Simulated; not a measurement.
# A Hubbard U under G0W0: TiO2 (Rutile)

Aim: G0W0 for TiO2 (Rutile) as the U on Ti d of the start is raised.

Main program and level: unnamed code; G0W0 on a series of starts, plane waves, PAW.

**What was measured.**

- Gap 3.05 eV: band gap; bulk crystal (literature experimental value) (quoted in “Hydrogen related defects in titanium dioxide at the interface to palladium”, 2021, arxiv:2112.05953).

- Gap 3.03 eV: experimental band gap, quoted; bulk crystal (quoted in “Polaron-induced phonon localization and stiffening in rutile TiO2”, 2016, arxiv:1612.05679).

- Gap 3.28 eV: optical bandgap after anatase to rutile transformation; spectroscopic ellipsometry; film (polycrystalline sol-gel film on Si(100), annealed at high temperature below 800 °C) (“Photocatalytic Performance of Sol-Gel Prepared TiO2 Thin Films Annealed at Various Temperatures”, 2023, pmc:10419699).

- Gap 3.09 ± 0.06 eV: optical gap from Tauc plot assuming indirect allowed transition; UV/vis diffuse reflectance, Kubelka-Munk and Tauc analysis; film (30 nm ALD shell on quartz particles, grown at 200 C, annealed in air at 500 C; rutile-rich with some anatase) on SiO2 (quartz particles) (“Defect-Mediated Crystallization of the Particulate TiO2 Photocatalyst Grown by Atomic Layer Deposition”, 2024, pmc:11726664).

## Step 1: Starting point

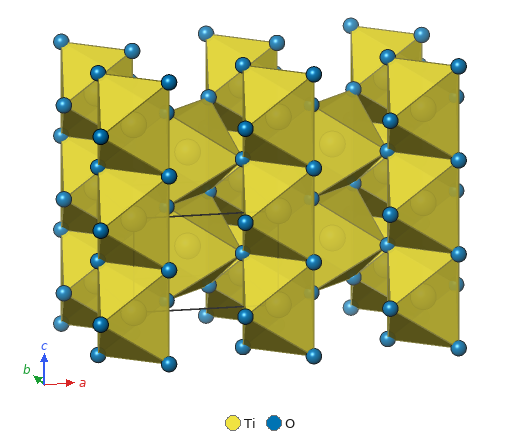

Start, viewed slightly off an axis; titanium yellow, oxygen blue. 2×1×2 cells are drawn. Some periodic images of atoms are drawn too.

The cell and positions come from the Crystallography Open Database and are kept as given unless a step says otherwise. The default PAW set here is soft_2. Its files were made with PBE.

## Step 2: Start r2SCAN

Now the one-shot GW correction: screening in the RPA, then the self-energy of the levels asked for.

This step: G0W0 on r2SCAN, plane waves, PAW.

input.yaml reads:

```yaml
crystal:
  lattice:
    - [4.5922, 0.0, 0.0]
    - [0.0, 4.5922, 0.0]
    - [0.0, 0.0, 2.9574]
  atoms:
    - { symbol: Ti, position: [0.0, 0.0, 0.0] }
    - { symbol: Ti, position: [0.5, 0.5, 0.5] }
    - { symbol: O, position: [0.30496, 0.30496, 0.0] }
    - { symbol: O, position: [0.19504, 0.80496, 0.5] }
    - { symbol: O, position: [0.69504, 0.69504, 0.0] }
    - { symbol: O, position: [0.80496, 0.19504, 0.5] }
kpoints:
  mp_grid: { grid: [4, 4, 6] }
hamiltonian:
  xc: r2scan
scf:
  occupations: { method: fixed }
gw:
  n_empty_bands: 260
  ecut_chi: 150
  qp_bands: [v2, c2]
  qp_kpoints: band_edges
  screening: { model: contour_deformation }
```

Started as:

```bash
dft run input.yaml --threads 3 --pin off --max-ram 64512MiB --backend cuda --events-out ev --progress --plain --runs-dir out --devices 1 --max-vram 24GiB  # rebuilt from the run's record
```

Numbers of over 12 decimals in the logs are rounded to 6 here.

What it wrote:

```text
GPUs: using 1 of 1 available (devices: 1).
Engine: dft, x86_64-unknown-linux-gnu
Pseudopotentials: kind: paw
Pseudopotential: Ti, paw, valence charge 12, recommended cutoff 500 eV (meta_gga), Ti.paw
Pseudopotential: O, paw, valence charge 6, recommended cutoff 500 eV (meta_gga), O.paw
Functional definition: r2SCAN
  parameter k0 = 0.174
  parameter k1 = 0.065
  parameter a1 = 4.9479
  exchange = r2scan_x(k0 = k0, k1 = k1, a1 = a1)
  correlation = r2scan_c
device memory: the entry about to start is reckoned to put 1.3 GiB on a device that reports 51.6 GiB free (of which the cap on the GPU budget leaves the run 24.0 GiB)
GPU FFT provider: cuFFT
GPU libraries: cuBLAS 13.8.2, cuFFT 12.4.0, cuSOLVER 12.3.4
Crystal: 6 atoms, lattice volume = 62.367 Å³
Basis set: ecut = 500 eV, 1559 PW (Γ), exchange–correlation on 144×144×96 points (64 copies of the dense FFT grid, shifted against one another)
Bands: 30, of which v1, the nominal top of the filled ones, is band 24 counted from 1 (23 counted from 0)
Symmetry: 16 space group operations
Space group: P42/mnm (ITA 136), of the structure as read, at distance tolerance 4.0e-5 Å
k-points: 24 of 96
Non-local potential: Ti, projectors of the file, l = 0: 3, l = 1: 2, l = 2: 3, l = 3: 1
Non-local potential: O, projectors of the file, l = 0: 2, l = 1: 2, l = 2: 1
PAW form: soft (Blöchl's): semilocal exchange-correlation on the pseudo side does not see the compensation charge
PAW frozen core: Ti, regenerated for the run's functional (the file was generated under x = pbe(κ = 0.804, μ = 0.219515), c = pbe(β = 0.066725))
PAW frozen core: O, regenerated for the run's functional (the file was generated under x = pbe(κ = 0.804, μ = 0.219515), c = pbe(β = 0.066725))
PAW one-centre angular grid: Ti, 590 points (default); XC on 160 Gauss nodes
PAW one-centre angular grid: O, 302 points (default); XC on 160 Gauss nodes
Initial density: superposition of atomic densities (neutral atoms: chi_scale 0, normalization atom), corrected by the library's trained network
Initial wavefunctions: pseudopotential atomic-orbital guess
GPU buffer pool allocated for 31104 grid points (all kernels)
GPU transforms: local potential and band sums: pruned to the plane-wave sphere, on 36×36×24
Functional: x = r2scan, c = r2scan; τ floored in thin density (d = 2e-4 eV/Å³)
SCF iter   1: F=—  HF=-7292.561013 eV  |F-HF|=—  |Δ(HF+E_count)|=         —  Δρ=2.75e-2  dr2=5.50e-1  dr2_τ=3.86e-1  ethr=1.77e-3  ⟨swp⟩=4.0  Hψ=2734  notcnv=0  defer=50
preconditioner: auto → Resta (q_TF=auto, 2.612 Å⁻¹)  ε∞=7.3  [insulator: Δε(μ)=2.747 eV  Ē_g=10.566 eV  n_scr=18 (ndim 8)  ℏωp=26.6 eV  f_vac=0.016  ε∞_Penn≈7.3]
SCF iter   2: F=—  HF=-7292.582313 eV  |F-HF|=—  |Δ(HF+E_count)|=   2.13e-2  Δρ=1.22e-2  dr2=4.40e-2  dr2_τ=2.81e-2  ethr=1.15e-3  ⟨swp⟩=3.0  Hψ=1617  notcnv=0  defer=3
SCF iter   3: F=—  HF=-7292.576934 eV  |F-HF|=—  |Δ(HF+E_count)|=   5.38e-3  Δρ=4.04e-3  dr2=6.02e-3  dr2_τ=5.40e-4  ethr=9.17e-5  ⟨swp⟩=2.0  Hψ=1160  notcnv=0  defer=88
SCF iter   4: F=—  HF=-7292.576742 eV  |F-HF|=—  |Δ(HF+E_count)|=   1.92e-4  Δρ=1.15e-3  dr2=4.11e-4  dr2_τ=1.04e-4  ethr=1.25e-5  ⟨swp⟩=2.0  Hψ=1045  notcnv=0  defer=96
SCF iter   5: F=—  HF=-7292.576815 eV  |F-HF|=—  |Δ(HF+E_count)|=   7.27e-5  Δρ=1.83e-4  dr2=2.26e-5  dr2_τ=1.52e-6  ethr=8.55e-7  ⟨swp⟩=2.2  Hψ=1116  notcnv=0  defer=96
SCF iter   6: F=—  HF=-7292.576821 eV  |F-HF|=—  |Δ(HF+E_count)|=   5.99e-6  Δρ=5.20e-5  dr2=2.29e-6  dr2_τ=1.17e-7  ethr=4.70e-8  ⟨swp⟩=2.0  Hψ=1296  notcnv=0
SCF iter   7: F=—  HF=-7292.576821 eV  |F-HF|=—  |Δ(HF+E_count)|=   1.25e-8  Δρ=2.29e-5  dr2=3.84e-7  dr2_τ=1.86e-8  ethr=4.77e-9  ⟨swp⟩=2.7  Hψ=1249  notcnv=0
SCF iter   8: F=-7292.576821 eV  HF=-7292.576821 eV  |F-HF|=3.05e-9  |Δ(HF+E_count)|=   3.87e-8  Δρ=2.90e-6  dr2=5.90e-9  dr2_τ=1.32e-10  ethr=2.08e-10  ⟨swp⟩=5.0  Hψ=2143  notcnv=0
SCF 1 converged in 8 iterations: F = -7292.576821 eV  dr2 = 5.90e-9
[...]
NSCF: frozen V_eff on 24 k-points
G₀W₀ screening: q 1/24
[... further progress lines ...]
SCF converged after 8 iterations
Free energy (F): -7292.576821 eV
Harris-Foulkes:  -7292.576821 eV  (|F-HF|=3.05e-9)
Internal energy: -7292.576821 eV  (E = F + TS)
E sigma→0 (E₀):  -7292.576821 eV
Fermi energy:    8.819662 eV
--- Per-component energies (eV) ---
  E_band       = -440.224063
  E_kinetic    = 1251.269308
  E_local      = -3077.471569  (includes V_loc(G=0)·N_el)
  E_nonlocal   = 191.768598
  E_hartree    = 1169.876909
  E_xc         = -482.969737
  E_vxc        = -693.313015  (∫ρ·V_xc dr)
  E_paw        = -2747.325551  (= ΣΔE_a)
  E_vpaw       = -497.830075  (= ΣTr[D̂ρ^β])
  E_aug_tail   = 0.004724  (compensation charges beyond the density's cutoff)
  E_vtau       = 45.593953  (kinetic-family band-sum trace: ∫τ·v_τ [+ j·A + Jᵃ·Aᵃ] dr)
  E_ewald      = -3597.094824
  E_core_change = -0.634678  (= ΣΔE_core)
  E_smearing   = -0.000000  (= −TS)
  E_closure    = 0.000000  (closes the sum)
  Σ components = -7292.576821   (vs F -7292.576821, Δ=0.00e0)
--- Band table (eV; the first three rows and the last of 24) ---
  k-point 0: bands = [... 20 lower, 8.0696, 8.3477, 8.3477, 8.8197, 11.0506, 11.3863, 11.5841, 11.6790, ... 2 higher]
  k-point 1: bands = [... 20 lower, 7.0828, 7.8346, 7.8346, 8.6460, 11.4399, 11.5923, 11.6181, 12.0011, ... 2 higher]
  k-point 2: bands = [... 20 lower, 6.7484, 7.1958, 7.1958, 7.8184, 11.5172, 11.9145, 12.3455, 12.5888, ... 2 higher]
  k-point 23: bands = [... 20 lower, 7.5096, 7.5096, 8.1144, 8.1144, 11.7617, 11.7617, 12.4073, 12.4073, ... 2 higher]
--- G₀W₀: contour deformation, 7 samples at zero and on the imaginary axis and 1 off it, 96 q-points, 260 empty bands' worth ---
  eigenvalues of the whole cell's RPA ε∞ on this k-mesh (on a slab, of 1 + 4πα/V) = 6.2779, 6.2779, 7.4783; static W/v taken at q = 0 is 0.149570
  bands read: the sum over 284 bands ends inside a degenerate multiplet in 2 slots, whose members it reads at an even weight; the widest, k=0: bands 284 to 285 (counted from 1) at 1/2 each
  gw.qp_kpoints: band_edges: 19 of 24 stored k-points solved, in 1 pass; an edge of the gap read off the rows below is read off those points alone
    valence top: of the k-points left out ik 8 came nearest to being solved in a further pass, in band 23 (counted from 1, as in the quasiparticle table): it holds the edge there only if its correction is more favourable than any solved in that band by at least 0.768 eV; those differ by 0.126 eV
    conduction bottom: of the k-points left out ik 7 came nearest to being solved in a further pass, in band 26 (counted from 1, as in the quasiparticle table): it holds the edge there only if its correction is more favourable than any solved in that band by at least 0.524 eV; those differ by 0.144 eV
    ik  band        ε_KS         Σx   Σc(E_QP)       V_xc       Z   E_QP_lin       E_QP  E_QP is
     0    23      8.3477   -26.2433     4.2732   -22.0046  0.7288     8.3821     8.3821  root
     0    24      8.8197   -26.2042     4.4845   -21.7520  0.7179     8.8520     8.8521  root
     0    25     11.0506   -13.2820    -6.9946   -21.3328  0.7279    12.1300    12.1068  root
     0    26     11.3863   -13.2804    -6.7505   -21.0221  0.7285    12.3982    12.3775  root
     1    23      7.8346   -25.6077     3.9869   -21.6387  0.7267     7.8525     7.8525  root
     1    24      8.6460   -26.0914     4.6242   -21.4835  0.7163     8.6623     8.6623  root
     1    25     11.4399   -13.1800    -7.3350   -21.5185  0.7143    12.4669    12.4433  root
     1    26     11.5923   -13.6987    -6.9469   -21.6967  0.7240    12.6675    12.6433  root
     2    23      7.1958   -25.8092     4.7373   -20.9807  0.7096     7.1044     7.1046  root
     2    24      7.8184   -24.7957     4.4983   -20.2606  0.7087     7.7816     7.7816  root
     2    25     11.5172   -13.6852    -7.0666   -21.7388  0.7125    12.5269    12.5042  root
     2    26     11.9145   -13.8015    -7.4969   -22.4101  0.7144    13.0563    13.0262  root
     3    23      7.3463   -25.7896     4.6986   -21.0018  0.7106     7.2570     7.2572  root
     3    24      7.3463   -25.7896     4.6986   -21.0018  0.7106     7.2570     7.2572  root
[...]
21    26     11.5443   -13.8396    -7.0172   -21.9249  0.7205    12.6381    12.6124  root
    23    23      8.1144   -26.2696     4.4887   -21.7532  0.7229     8.0866     8.0867  root
    23    24      8.1144   -26.2696     4.4887   -21.7532  0.7229     8.0866     8.0867  root
    23    25     11.7617   -13.6720    -7.0028   -21.6522  0.7097    12.7624    12.7391  root
    23    26     11.7617   -13.6720    -7.0028   -21.6522  0.7097    12.7624    12.7391  root
```

The job ended after 38 s (1 × NVIDIA H100 80GB HBM3 (shared by 3 runs) with 3 threads of AMD EPYC 7R13 (Zen 3), shared host; peak memory 1.6 GiB).

The column dr2 measures how far the density is from self-consistency, as an energy; F and HF (Harris–Foulkes) agree once it is small.

Numbers from this step:

```
bands summed                                 : 284
RPA ε∞ on this mesh (eigenvalues)            : 6.278, 6.278, 7.478
plane waves in the screening matrix          : 265
q-points in the mesh                         : 96
G0W0 gap on the mesh                         : 3.210 eV
k of the valence top                         : 0, 0, 0
k of the conduction bottom                   : 0, -0.5, -0.5
starting gap on the mesh                     : 2.231 eV
Z at the valence top                         : 0.7179
Z at the conduction bottom                   : 0.7261
least direct G0W0 gap on the computed points : 3.255 eV
```

The gap on the mesh goes from 2.23 eV to 3.21 eV, a correction of +0.98 eV, though a band edge has moved to another state.

## Step 3: Start r2SCAN+U(Ti-d,1)

A Hubbard term shifts the chosen shell in the start, and with it the screening and the orbitals.

This step: G0W0 on r2SCAN+U, plane waves, PAW.

Edit input.yaml of step 2 so:

```diff
@@ -16,2 +16,3 @@
   xc: r2scan
+  hubbard: { sites: [{ species: Ti, l: d, u_eff: 1.0 }] }
 scf:
```

What it wrote:

```text
Ti: projections on atomic orbitals take those of the free atom [Ne] 3s2 3p6 3d2 4s2, of charge +0.00 (hamiltonian.pseudopotentials.projection_atoms); the dataset's partial waves leave at most 4.1e-7 of an orbital's norm unspanned inside its sphere
O: projections on atomic orbitals take those of the free atom [He] 2s2 2p4, of charge +0.00 (hamiltonian.pseudopotentials.projection_atoms); the dataset's partial waves leave at most 1.9e-8 of an orbital's norm unspanned inside its sphere
GPUs: using 1 of 1 available (devices: 1).
[...]
GPU FFT provider: cuFFT
GPU libraries: cuBLAS 13.8.2, cuFFT 12.4.0, cuSOLVER 12.3.4
Crystal: 6 atoms, lattice volume = 62.367 Å³
Basis set: ecut = 500 eV, 1559 PW (Γ), exchange–correlation on 144×144×96 points (64 copies of the dense FFT grid, shifted against one another)
Bands: 30, of which v1, the nominal top of the filled ones, is band 24 counted from 1 (23 counted from 0)
[... 1 set-up line left out ...]
[...]
Occupation matrices written to <dir>
[...]
0    23      8.4175   -26.2856     4.2912   -21.9977  0.7318     8.4207     8.4207  root
     0    24      8.9053   -26.2858     4.5243   -21.7524  0.7213     8.8962     8.8962  root
     0    25     11.2566   -13.2100    -6.9525   -21.0136  0.7295    12.1219    12.1076  root
     0    26     11.5682   -13.2245    -6.7283   -20.7772  0.7307    12.4062    12.3927  root
     1    23      7.9159   -25.6581     4.0251   -21.5974  0.7295     7.8803     7.8803  root
     1    24      8.7256   -26.1584     4.6517   -21.4873  0.7197     8.7062     8.7062  root
     1    25     11.6432   -13.1193    -7.2974   -21.2228  0.7156    12.4638    12.4494  root
     1    26     11.7671   -13.6432    -6.9148   -21.4439  0.7264    12.6693    12.6530  root
[...]
23    23      8.1861   -26.2964     4.4974   -21.7327  0.7260     8.1197     8.1198  root
    23    24      8.1861   -26.2964     4.4974   -21.7327  0.7260     8.1197     8.1198  root
    23    25     11.9494   -13.5863    -6.9912   -21.3836  0.7115    12.7705    12.7555  root
    23    26     11.9494   -13.5863    -6.9912   -21.3836  0.7115    12.7705    12.7555  root
[key lines of the parts left out:]
SCF converged after 9 iterations
Free energy (F): -7290.937425 eV
Fermi energy:    8.905320 eV
```

Elapsed: 24 s, on 1 × NVIDIA H100 80GB HBM3 (shared by 3 runs) with 3 threads; peak memory 1.6 GiB; 39 s of CPU time.

This step gave:

- bands summed: 284
- RPA ε∞ on this mesh (eigenvalues): 6.039, 6.039, 7.158
- plane waves in the screening matrix: 265
- q-points in the mesh: 96
- G0W0 gap on the mesh: 3.174 eV
- k of the valence top: 0, 0, 0
- k of the conduction bottom: 0, -0.5, -0.5
- starting gap on the mesh: 2.351 eV
- Z at the valence top: 0.7213
- Z at the conduction bottom: 0.7274
- least direct G0W0 gap on the computed points: 3.211 eV

Against the run with 4×4×6 mesh, 260 empty bands, screening to 150 eV on r2SCAN, the gap moves by −0.04 eV, while the start moved by +0.12 eV.

## Step 4: Start r2SCAN+U(Ti-d,4)

Edit input.yaml of step 3 so:

```diff
@@ -16,3 +16,3 @@
   xc: r2scan
-  hubbard: { sites: [{ species: Ti, l: d, u_eff: 1.0 }] }
+  hubbard: { sites: [{ species: Ti, l: d, u_eff: 4.0 }] }
 scf:
```

What it wrote:

```text
[...]
GPUs: using 1 of 1 available (devices: 1).
[...]
GPU FFT provider: cuFFT
GPU libraries: cuBLAS 13.8.2, cuFFT 12.4.0, cuSOLVER 12.3.4
Crystal: 6 atoms, lattice volume = 62.367 Å³
Basis set: ecut = 500 eV, 1559 PW (Γ), exchange–correlation on 144×144×96 points (64 copies of the dense FFT grid, shifted against one another)
[...]
1    26     12.3320   -12.9278    -7.1808   -20.2574  0.7203    12.4812    12.4808  root
[...]
23    23      8.4069   -26.3856     4.5228   -21.6682  0.7362     8.2117     8.2123  root
    23    24      8.4069   -26.3856     4.5228   -21.6682  0.7362     8.2117     8.2123  root
    23    25     12.5889   -13.3152    -6.9499   -20.4815  0.7174    12.8061    12.8052  root
    23    26     12.5889   -13.3152    -6.9499   -20.4815  0.7174    12.8061    12.8052  root
[key lines of the parts left out:]
SCF converged after 9 iterations
Free energy (F): -7286.189265 eV
Fermi energy:    9.165683 eV
```

It took 21 s on 1 × NVIDIA H100 80GB HBM3 (shared by 3 runs) with 3 threads; peak memory 1.6 GiB; 35 s of CPU time.

Numbers from this step:

```
bands summed                                 : 284
RPA ε∞ on this mesh (eigenvalues)            : 5.389, 5.389, 6.284
plane waves in the screening matrix          : 265
G0W0 gap on the mesh                         : 3.082 eV
k of the valence top                         : 0, 0, 0
k of the conduction bottom                   : 0, -0.5, -0.5
starting gap on the mesh                     : 2.733 eV
least direct G0W0 gap on the computed points : 3.088 eV
```

Against the run with 4×4×6 mesh, 260 empty bands, screening to 150 eV on r2SCAN+U(Ti-d,1), the gap moves by −0.09 eV, while the start moved by +0.38 eV.

## Step 5: Start r2SCAN+U(Ti-d,6)

Edit input.yaml of step 4 so:

```diff
@@ -16,3 +16,3 @@
   xc: r2scan
-  hubbard: { sites: [{ species: Ti, l: d, u_eff: 4.0 }] }
+  hubbard: { sites: [{ species: Ti, l: d, u_eff: 6.0 }] }
 scf:
```

What it wrote:

```text
[...]
GPUs: using 1 of 1 available (devices: 1).
[...]
GPU FFT provider: cuFFT
GPU libraries: cuBLAS 13.8.2, cuFFT 12.4.0, cuSOLVER 12.3.4
Crystal: 6 atoms, lattice volume = 62.367 Å³
Basis set: ecut = 500 eV, 1559 PW (Γ), exchange–correlation on 144×144×96 points (64 copies of the dense FFT grid, shifted against one another)
[...]
1    26     12.8653   -12.7979    -7.0969   -19.5450  0.7239    12.5177    12.5156  root
[...]
23    23      8.5569   -26.4524     4.5394   -21.6242  0.7433     8.2668     8.2681  root
    23    24      8.5569   -26.4524     4.5394   -21.6242  0.7433     8.2668     8.2681  root
    23    25     13.0884   -13.1307    -6.9121   -19.7954  0.7216    12.8420    12.8409  root
    23    26     13.0884   -13.1307    -6.9121   -19.7954  0.7216    12.8420    12.8409  root
[key lines of the parts left out:]
SCF converged after 8 iterations
Free energy (F): -7283.175229 eV
Fermi energy:    9.339406 eV
```

Elapsed: 25 s, on 1 × NVIDIA H100 80GB HBM3 (shared by 3 runs) with 3 threads; peak memory 1.6 GiB.

Numbers from this step:

* bands summed: 284
* RPA ε∞ on this mesh (eigenvalues): 5.016, 5.016, 5.784
* plane waves in the screening matrix: 265
* G0W0 gap on the mesh: 3.018 eV
* k of the valence top: 0, 0, 0
* k of the conduction bottom: 0, 0, 0
* starting gap on the mesh: 3.012 eV
* least direct G0W0 gap on the computed points: 3.018 eV

Against the run with 4×4×6 mesh, 260 empty bands, screening to 150 eV on r2SCAN+U(Ti-d,4), the gap moves by −0.06 eV, while the start moved by +0.28 eV.

## Step 6: The series

All with 4×4×6 mesh, 260 empty bands, screening to 150 eV. Times are wall times on 1 × NVIDIA H100 80GB HBM3 (shared by 3 runs) with 3 threads of AMD EPYC 7R13 (Zen 3), shared host, good to a factor of about two.

```csv
U on Ti d (eV),starting gap (eV),G0W0 gap (eV),shift (eV),mean RPA ε∞,time
0,2.23,3.21,+0.98,6.68,38 s
1,2.35,3.17,+0.82,6.41,24 s
4,2.73,3.08,+0.35,5.69,21 s
6,3.01,3.02,+0.01,5.27,25 s
```

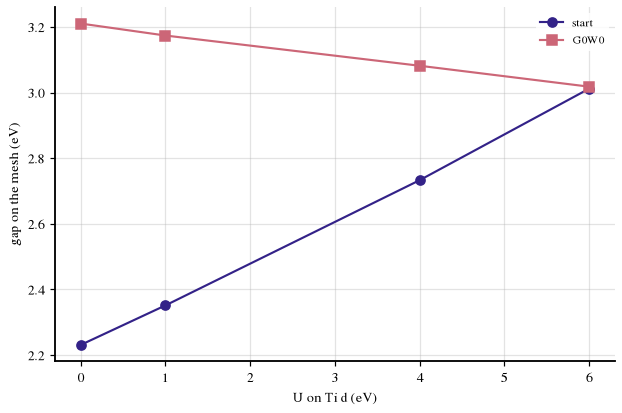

Starting and G0W0 gaps against the U on Ti d.

## Step 7: What came out

```
r2SCAN           : start 2.23 eV, G0W0 3.21 eV
r2SCAN+U(Ti-d,1) : start 2.35 eV, G0W0 3.17 eV
r2SCAN+U(Ti-d,4) : start 2.73 eV, G0W0 3.08 eV
r2SCAN+U(Ti-d,6) : start 3.01 eV, G0W0 3.02 eV
known limits     : not at the basis limit
```

In words: From 0 to 6 eV the starting gap changes by +0.78 eV and the G0W0 gap by −0.19 eV, while the mean ε∞ goes from 6.68 to 5.27. At 6 eV the correction is only +0.01 eV: that start nearly reproduces itself. Against experiment, by G0W0@r2SCAN: the gap of 3.21 eV lies +0.16 eV from the measured 3.05 eV (kind not stated, quoted 2021); the gap of 3.21 eV lies +0.18 eV from the measured 3.03 eV (kind not stated, quoted 2016); the gap of 3.21 eV lies −0.07 eV from the measured 3.28 eV (optical, 2023); the gap of 3.21 eV lies +0.12 eV from the measured 3.09 ± 0.06 eV (indirect, on SiO2 (quartz particles), 2024). An exciton line or allowed optical edge lies below the quasiparticle gap by the binding energy; a forbidden edge can push the onset above it. The fundamental gap at the top of the series is 3.02 eV. These are gaps on a coarse mesh. The calculation has static nuclei and no excitons; a measured gap holds zero-point and thermal motion, which mostly lowers it. Bands and cutoff are finite, so the gap is not at the basis limit. The miss can reach some tenths of an eV and take either sign; the mesh is an error of its own.

[Paths, hosts, dates, memory and timing lines, banners, echoed tables and standing remarks are left out of the program output.]

[Logs are printed without paths, hosts, clocks, repeated set-up lines and the standing remarks that a program may print on its own settings, such as how far it seeks lower states.]

[Runs of the session that timed out or met a known fault of the program may be left out.]

[Cells called generated may have been cut or substituted from an entry of the Crystallography Open Database or the Materials Project.]

[Hosts, paths, dates, database ids (printed as entryN), source tags and the programs' standing remarks are cut or masked in the printed files.]
